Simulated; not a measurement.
Run report: Cs₄H₄, single-point calculation

Cs₄H₄, computed with RKS PBE-D4/def2-TZVPD.

The geometry comes from this level: PBE0-D4/def2-TZVP.

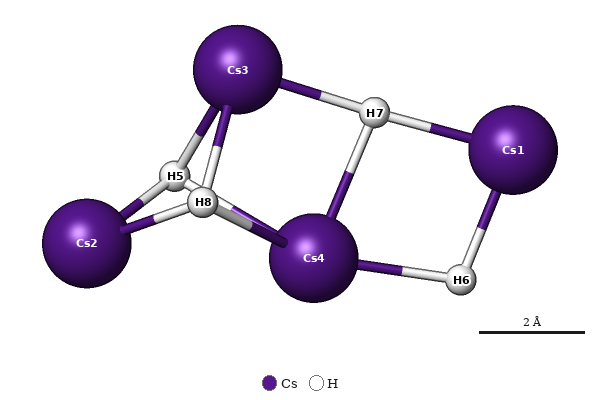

**Figure 1.** The structure (ball-and-stick view, seen on its broad side; atoms are numbered from 1 in the order of the input). Sticks mark near contacts.

### Input file
```yaml
crystal:
  periodic: [false, false, false]
  atoms:
    - {symbol: Cs, position_ang: [2.221641, -0.800467, 3.502281]}
    - {symbol: Cs, position_ang: [-1.822934, 0.914600, -3.608397]}
    - {symbol: Cs, position_ang: [-2.215566, -1.198957, 0.217020]}
    - {symbol: Cs, position_ang: [1.129988, 0.825888, -0.350945]}
    - {symbol: H, position_ang: [-1.969923, 1.490865, -0.950238]}
    - {symbol: H, position_ang: [3.236269, 0.762412, 1.576386]}
    - {symbol: H, position_ang: [0.010264, -0.903183, 1.853857]}
    - {symbol: H, position_ang: [-0.589747, -1.091158, -2.239974]}
basis:
  gaussian: {orbitals: def2-TZVPD, initial_orbitals: start.molden}
hamiltonian: {xc: pbe, dispersion: d4}
scf: {omitted_lower_state_checks: [starts]}
output: {orbitals: {seedname: orbitals}}
```

Machine: 4 threads of Arm Neoverse V1, 23 GiB of memory available, shared host.

Run as:
```bash
dft run in.yaml --threads 4 --pin off --events-out ev --progress --plain --max-ram 3916MiB
```

### Log
```
Functional definition: PBE
  name "PBE"
  cite "Perdew, Burke & Ernzerhof, Phys. Rev. Lett. 77, 3865 (1996) doi:10.1103/PhysRevLett.77.3865"
  parent pbe
  parameter kappa = 0.804
  parameter beta = 0.06672455060314922
  exchange = pbe_x(kappa = kappa, mu = beta*pi^2/3)
  correlation = pbe_c(beta = beta)
these checks for a lower state are left out or cut short: starts
1440 factors; their error is unknown
mean field evaluation 1: about -2257.6324 eV, gradient 4.5e0 eV
mean field evaluation 2: about -2257.7537 eV, gradient 1.5e-1 eV
mean field evaluation 4: about -2257.7408 eV, gradient 2.4e-4 eV
mean field -2257.74075834 eV, -82.9704425175 hartree, gradient 2.1e-5 eV, S^2 0.000000; 0 other end points of the search recorded, 0 dependent functions left out
reference -2257.74083172 eV, -82.9704452140 hartree; 20, 20 occupied and 144, 144 virtual orbitals, 1440 factors
Total energy: -2258.20791866 eV, -82.9876103426 hartree
Checks for a lower state left out: starts
```

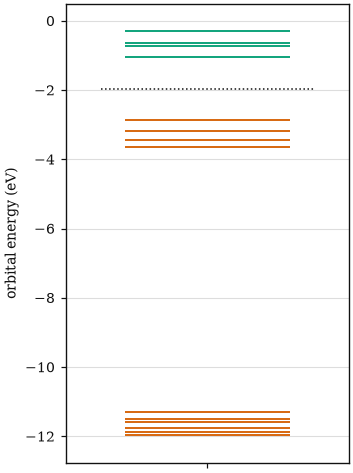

**Figure 2.** Orbital energies near the frontier; the dotted line parts filled from empty levels, and levels within 0.02 eV of each other stand side by side. Highest filled −2.87 eV, lowest empty −1.04 eV, 1.83 eV apart.

### Summary

```tsv
quantity	value
outcome	converged
total energy	−2258.2079 eV
mean-field energy	−2257.7408 eV
dispersion energy	−0.4671 eV
SCF solution under orbital rotations	stable
HOMO	−2.87 eV
LUMO	−1.04 eV
wall time	3.8 s (CPU time 14 s)
peak memory	0.32 GiB
```
